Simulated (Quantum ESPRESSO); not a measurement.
# How volume changes the magnetism of MnPt

MnPt, tetragonal, space group P4/mmm (No. 123), with a = 2.828 Å and c = 3.670 Å. Three magnetic states were followed over a range of volumes, computed with PBE in Quantum ESPRESSO (a plane-wave cutoff of 544 eV and 8 × 8 × 8 k-points for the magnetic cell of 4 atoms); the cell was scaled and nothing relaxed.

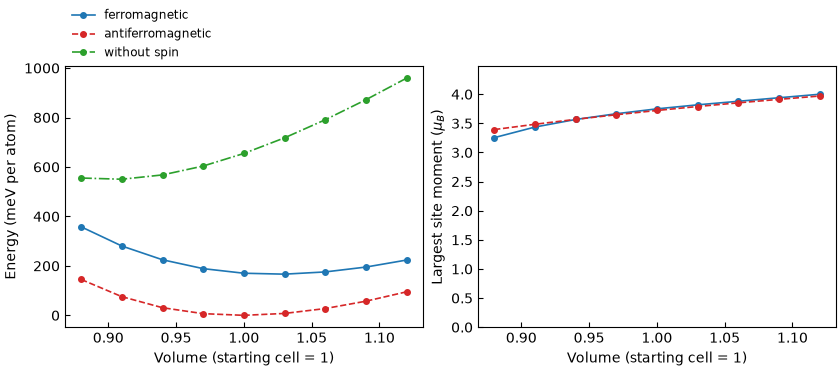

In the antiferromagnetic state all 4 magnetic neighbours at 2.83 Å are antiparallel. Of the states tried, the antiferromagnetic one is lowest at every volume. In the antiferromagnetic state the largest moment grows from 3.39 to 3.97 μB as the cell expands from 0.88 to 1.12. The magnetic state wants more room: its energy is lowest near 1.00, that without spin near 0.90. This is the magnetovolume effect. The measured Néel temperature is about 970 K (arXiv:2003.11569), though the pattern of that order isn't compared here.

Wall times in the study that this comes from, which may hold more runs than are used here (Quantum ESPRESSO's pw.x, SCF, MnPt, 4 atoms, k-mesh 8×8×8, cutoff 544.2 eV), all on 4 MPI ranks of Intel Xeon at 2.70GHz, shared host:

| level | runs | wall time |
| --- | --- | --- |
| PBE, spin-polarised | 18 | 48 to 81 s each |
| PBE | 9 | 23 to 36 s each |

[This study's Quantum ESPRESSO runs used version 7.5.]
